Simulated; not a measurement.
# BH4 (doublet): wave-function methods side by side at distance B1–H4 along a hydrogen transfer = 1.110 Å, cc-pVDZ

How much of the correlation energy of BH4 (doublet) does each wave-function method recover here?

Computed with an electronic-structure code, Gaussian basis. Level: cc-pVDZ, core rule «outside noble gas», up to 1 orbitals frozen.

Plan: UHF; CCSD(T) on ROHF; CCSD(T) on UHF; BCCD(T) on ROHF; CISD; CCSDT(Q) on ROHF; CCSDT(Q) on UHF; CCSDTQ on ROHF; CCSDTQ on UHF; CASSCF and MRCISD+Q, 3 electrons in 3 orbitals; CASSCF and NEVPT2, 3 electrons in 3 orbitals; Full CI.

4 further runs of the same task are left out: 4 for a known fault of the program.

## 1. The geometry

The geometry derives from fragments relaxed apart (PBE0/def2-TZVP) and kept rigid, so it is no stationary point. A hydrogen atom is moved between rigid fragments.

5 atoms, charge 0, spin multiplicity 2.

Atoms are counted from 1 here; the program's logs count them from 0.

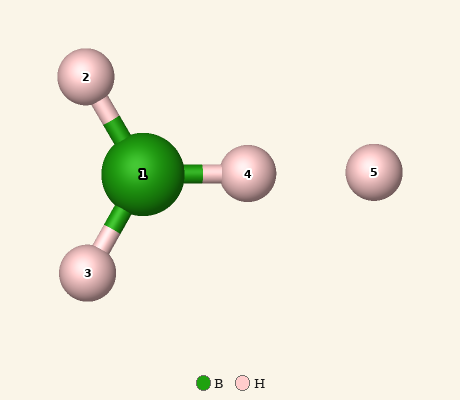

The structure; boron green, hydrogen pink; atoms are numbered from 1 in the order of the file.

In the tables R marks a restricted open-shell determinant and U an unrestricted one; 'pair' is the active space of 3 electrons in 3 orbitals; energies count from the table's Hartree-Fock row.

## 2. UHF

in.yaml

```yaml
crystal:
  periodic: [false, false, false]
  atoms:
    - {symbol: B, position_ang: [-0.160638, 0.000000, 0.000000]}
    - {symbol: H, position_ang: [-0.757372, 1.033571, 0.000000]}
    - {symbol: H, position_ang: [-0.757372, -1.033571, 0.000000]}
    - {symbol: H, position_ang: [0.949362, 0.000000, 0.000000]}
    - {symbol: H, position_ang: [2.288362, 0.000000, 0.000000]}
basis:
  gaussian: {orbitals: cc-pVDZ}
magnetization: {spin_polarized: true, initial_magnetization: 1}
hamiltonian: {xc: hf}
output: {orbitals: {seedname: orbitals}}
```

Launch:

```sh
dft run in.yaml --threads 1 --pin off --events-out ev --progress --plain --max-ram 2816MiB --backend cpu
```

The log of the run:

```text
Functional definition: HF
  name "HF"
  cite "Fock, Z. Phys. 61, 126 (1930) doi:10.1007/BF01340294"
  parent pbe
  exchange = exact_x
  correlation = 0
305 factors; integrals over basis functions are off by at most 1.1e-3 eV
mean field evaluation 1: about -729.9501 eV, gradient 8.8e0 eV
mean field evaluation 2: about -729.9498 eV, gradient 8.8e0 eV
mean field evaluation 4: about -731.0288 eV, gradient 9.4e-1 eV
mean field evaluation 8: about -731.0496 eV, gradient 1.8e-3 eV
mean field -731.04964134 eV, -26.8655787960 hartree, gradient 1.2e-5 eV, S^2 0.753858; 0 other end points of the search recorded, 0 dependent functions left out
reference -731.04964134 eV, -26.8655787960 hartree; 5, 4 occupied and 29, 30 virtual orbitals, 305 factors
Total energy: -731.04964134 eV, -26.8655787960 hartree
```

Run time: 0.12 s. Hardware: 1 thread of AMD EPYC 7R13, shared host.

From the report: ⟨S²⟩ of the determinant 0.754 (pure doublet: 0.75).

## 3. CCSD(T) on ROHF

in.yaml: that of step 2 with these lines changed.

```diff
@@ -10,4 +10,4 @@
   gaussian: {orbitals: cc-pVDZ}
-magnetization: {spin_polarized: true, initial_magnetization: 1}
-hamiltonian: {xc: hf}
-output: {orbitals: {seedname: orbitals}}
+magnetization: {spin_polarized: false, initial_magnetization: 1}
+correlation: {method: ccsd_t, electrons: outside_noble_gas}
+output: {forces: true}
```

Launched as before.

The log of the run (excerpt; [...] marks lines left out):

```text
Functional definition: HF
  name "HF"
  cite "Fock, Z. Phys. 61, 126 (1930) doi:10.1007/BF01340294"
  parent pbe
[...]
305 factors; integrals over basis functions are off by at most 1.1e-3 eV
[...]
mean field -731.01196676 eV, -26.8641942807 hartree, gradient 5.1e-7 eV, S^2 0.750000; 0 other end points of the search recorded, 0 dependent functions left out
1 core orbitals not correlated: weight in the atoms' cores, before any rotation towards them, 1.000 or more for the frozen orbitals, at most 0.000 for the correlated occupied ones
reference -731.01196676 eV, -26.8641942807 hartree; 4, 3 occupied and 29, 30 virtual orbitals, 305 factors
second order -2.61203462 eV of doubles, -0.02238563 eV of singles
cycle   1  -3.14548693 eV  change   -5.1e-1 eV  update   4.6e-2
[...]
cycle   9  -3.32239128 eV  change    3.6e-6 eV  update   4.4e-6
perturbative correction -0.04624087 eV, -0.0016993205 hartree
[...]
Total energy: -734.38059891 eV, -26.9879892289 hartree
Atom 0 at    -0.160638     0.000000     0.000000 Å, force    -3.285772    -0.000000     0.000000 eV/Å
Atom 1 at    -0.757372     1.033571     0.000000 Å, force    -0.197485     0.335805    -0.000000 eV/Å
Atom 2 at    -0.757372    -1.033571     0.000000 Å, force    -0.197485    -0.335805     0.000000 eV/Å
Atom 3 at     0.949362     0.000000     0.000000 Å, force     2.736931     0.000000    -0.000000 eV/Å
Atom 4 at     2.288362     0.000000     0.000000 Å, force     0.943812    -0.000000     0.000000 eV/Å
Dipole moment:    -0.085732    -0.000000     0.000000 e Å
```

Wall time 1.2 s (1 thread of AMD EPYC 7R13, shared host).

From the report: correlation -3.3686 eV; T1 0.014; largest double amplitude 0.04.

## 4. CCSD(T) on UHF

in.yaml: that of step 3 with these lines changed.

```diff
@@ -10,3 +10,3 @@
   gaussian: {orbitals: cc-pVDZ}
-magnetization: {spin_polarized: false, initial_magnetization: 1}
+magnetization: {spin_polarized: true, initial_magnetization: 1}
 correlation: {method: ccsd_t, electrons: outside_noble_gas}
```

Launched as before.

The log of the run (excerpt; [...] marks lines left out):

```text
Functional definition: HF
  name "HF"
  cite "Fock, Z. Phys. 61, 126 (1930) doi:10.1007/BF01340294"
  parent pbe
[...]
305 factors; integrals over basis functions are off by at most 1.1e-3 eV
[...]
mean field -731.04964134 eV, -26.8655787960 hartree, gradient 2.3e-6 eV, S^2 0.753858; 1 other end points of the search recorded, 0 dependent functions left out
1 core orbitals not correlated: weight in the atoms' cores, before any rotation towards them, 1.000 or more for the frozen orbitals, at most 0.000 for the correlated occupied ones
reference -731.04964134 eV, -26.8655787960 hartree; 4, 3 occupied and 29, 30 virtual orbitals, 305 factors
second order -2.60219486 eV of doubles, -0.00000000 eV of singles
cycle   1  -3.11056178 eV  change   -5.1e-1 eV  update   4.5e-2
[...]
cycle  10  -3.28512905 eV  change   -1.7e-6 eV  update   1.2e-6
perturbative correction -0.04586308 eV, -0.0016854371 hartree
[...]
Total energy: -734.38063347 eV, -26.9879904990 hartree
Atom 0 at    -0.160638     0.000000     0.000000 Å, force    -3.285952    -0.000000    -0.000000 eV/Å
Atom 1 at    -0.757372     1.033571     0.000000 Å, force    -0.197475     0.335799    -0.000000 eV/Å
Atom 2 at    -0.757372    -1.033571     0.000000 Å, force    -0.197475    -0.335799     0.000000 eV/Å
Atom 3 at     0.949362     0.000000     0.000000 Å, force     2.737196     0.000000     0.000000 eV/Å
Atom 4 at     2.288362     0.000000     0.000000 Å, force     0.943706     0.000000     0.000000 eV/Å
Dipole moment:    -0.085744    -0.000000     0.000000 e Å
```

Wall time 0.82 s (1 thread of AMD EPYC 7R13, shared host).

From the report: ⟨S²⟩ of the determinant 0.754 (pure doublet: 0.75); correlation -3.3310 eV; T1 0.008; largest double amplitude 0.04.

## 5. BCCD(T) on ROHF

in.yaml: that of step 4 with these lines changed.

```diff
@@ -10,4 +10,3 @@
   gaussian: {orbitals: cc-pVDZ}
-magnetization: {spin_polarized: true, initial_magnetization: 1}
-correlation: {method: ccsd_t, electrons: outside_noble_gas}
-output: {forces: true}
+magnetization: {spin_polarized: false, initial_magnetization: 1}
+correlation: {method: bccd_t, electrons: outside_noble_gas}
```

Launched as before.

The log of the run (excerpt; [...] marks lines left out):

```text
Functional definition: HF
  name "HF"
  cite "Fock, Z. Phys. 61, 126 (1930) doi:10.1007/BF01340294"
  parent pbe
[...]
305 factors; integrals over basis functions are off by at most 1.1e-3 eV
[...]
mean field -731.01196676 eV, -26.8641942807 hartree, gradient 5.1e-7 eV, S^2 0.750000; 0 other end points of the search recorded, 0 dependent functions left out
1 core orbitals not correlated: weight in the atoms' cores, before any rotation towards them, 1.000 or more for the frozen orbitals, at most 0.000 for the correlated occupied ones
reference -731.01196676 eV, -26.8641942807 hartree; 4, 3 occupied and 29, 30 virtual orbitals, 305 factors
second order -2.61203462 eV of doubles, -0.02238563 eV of singles
cycle   1  -3.15199625 eV  change   -5.2e-1 eV  update   4.6e-2
[...]
cycle   9  -3.32178521 eV  change    3.5e-6 eV  update   4.4e-6
perturbative correction -0.04684166 eV, -0.0017213991 hartree
Total energy: -734.38059362 eV, -26.9879890346 hartree
```

Run time: 0.7 s. Hardware: 1 thread of AMD EPYC 7R13, shared host.

From the report: correlation -3.3686 eV; largest double amplitude 0.04.

## 6. CISD

in.yaml: that of step 5 with these lines changed.

```diff
@@ -11,2 +11,2 @@
 magnetization: {spin_polarized: false, initial_magnetization: 1}
-correlation: {method: bccd_t, electrons: outside_noble_gas}
+correlation: {active_space: {ras: {orbitals: [3, 1, 29], electrons: 7, max_holes: 2, max_particles: 2}, fixed_orbitals: true}}
```

Same command.

The log of the run:

```text
Functional definition: HF
  name "HF"
  cite "Fock, Z. Phys. 61, 126 (1930) doi:10.1007/BF01340294"
  parent pbe
  exchange = exact_x
  correlation = 0
305 factors; integrals over basis functions are off by at most 1.1e-3 eV
mean field evaluation 1: about -729.9174 eV, gradient 1.1e1 eV
mean field evaluation 2: about -729.9172 eV, gradient 1.1e1 eV
mean field evaluation 4: about -731.0047 eV, gradient 7.1e-1 eV
mean field evaluation 8: about -731.0120 eV, gradient 2.7e-4 eV
mean field -731.01196676 eV, -26.8641942807 hartree, gradient 5.1e-7 eV, S^2 0.750000; 0 other end points of the search recorded, 0 dependent functions left out
reference -731.01196676 eV, -26.8641942807 hartree; 5, 4 occupied and 29, 30 virtual orbitals, 305 factors
state -734.22811981 eV, -26.9823857253 hartree
Total energy: -734.22811981 eV, -26.9823857253 hartree
```

Run time: 0.52 s. Hardware: 1 thread of AMD EPYC 7R13, shared host.

From the report: 6,194 determinants.

## 7. CCSDT(Q) on ROHF

in.yaml: that of step 6 with these lines changed.

```diff
@@ -11,2 +11,2 @@
 magnetization: {spin_polarized: false, initial_magnetization: 1}
-correlation: {active_space: {ras: {orbitals: [3, 1, 29], electrons: 7, max_holes: 2, max_particles: 2}, fixed_orbitals: true}}
+correlation: {method: ccsdt_q, electrons: outside_noble_gas}
```

Same command.

The log of the run (excerpt; [...] marks lines left out):

```text
Functional definition: HF
  name "HF"
  cite "Fock, Z. Phys. 61, 126 (1930) doi:10.1007/BF01340294"
  parent pbe
[...]
604 factors; integrals over basis functions are off by at most 2.1e-7 eV
[...]
mean field -731.01197026 eV, -26.8641944093 hartree, gradient 5.1e-7 eV, S^2 0.750000; 0 other end points of the search recorded, 0 dependent functions left out
1 core orbitals not correlated: weight in the atoms' cores, before any rotation towards them, 1.000 or more for the frozen orbitals, at most 0.000 for the correlated occupied ones
reference -731.01197026 eV, -26.8641944093 hartree; 4, 3 occupied and 29, 30 virtual orbitals, 604 factors
second order -2.61204947 eV of doubles, -0.02238563 eV of singles
cycle   1  -3.14547425 eV  change   -5.1e-1 eV  update   4.9e-2
[...]
cycle  13  -3.37948811 eV  change    2.0e-7 eV  update   4.4e-7
perturbative correction -0.00105569 eV, -0.0000387961 hartree
Total energy: -734.39251407 eV, -26.9884271029 hartree
```

It took 4.2 s on 1 thread of AMD EPYC 7R13, shared host.

From the report: correlation -3.3805 eV; T1 0.015; largest double amplitude 0.04.

## 8. CCSDT(Q) on UHF

in.yaml: that of step 7 with these lines changed.

```diff
@@ -10,3 +10,3 @@
   gaussian: {orbitals: cc-pVDZ}
-magnetization: {spin_polarized: false, initial_magnetization: 1}
+magnetization: {spin_polarized: true, initial_magnetization: 1}
 correlation: {method: ccsdt_q, electrons: outside_noble_gas}
```

The command is unchanged.

The log of the run (excerpt; [...] marks lines left out):

```text
Functional definition: HF
  name "HF"
  cite "Fock, Z. Phys. 61, 126 (1930) doi:10.1007/BF01340294"
  parent pbe
[...]
604 factors; integrals over basis functions are off by at most 2.1e-7 eV
[...]
mean field -731.04964473 eV, -26.8655789205 hartree, gradient 2.3e-6 eV, S^2 0.753858; 1 other end points of the search recorded, 0 dependent functions left out
1 core orbitals not correlated: weight in the atoms' cores, before any rotation towards them, 1.000 or more for the frozen orbitals, at most 0.000 for the correlated occupied ones
reference -731.04964473 eV, -26.8655789205 hartree; 4, 3 occupied and 29, 30 virtual orbitals, 604 factors
second order -2.60220997 eV of doubles, -0.00000000 eV of singles
cycle   1  -3.11054933 eV  change   -5.1e-1 eV  update   4.8e-2
[...]
cycle  13  -3.34183871 eV  change    1.2e-7 eV  update   4.2e-7
perturbative correction -0.00105884 eV, -0.0000389117 hartree
Total energy: -734.39254227 eV, -26.9884281394 hartree
```

Run time: 3.9 s. Hardware: 1 thread of AMD EPYC 7R13, shared host.

From the report: ⟨S²⟩ of the determinant 0.754 (pure doublet: 0.75); correlation -3.3429 eV; T1 0.008; largest double amplitude 0.04.

(Continued in part 2 of 2.)
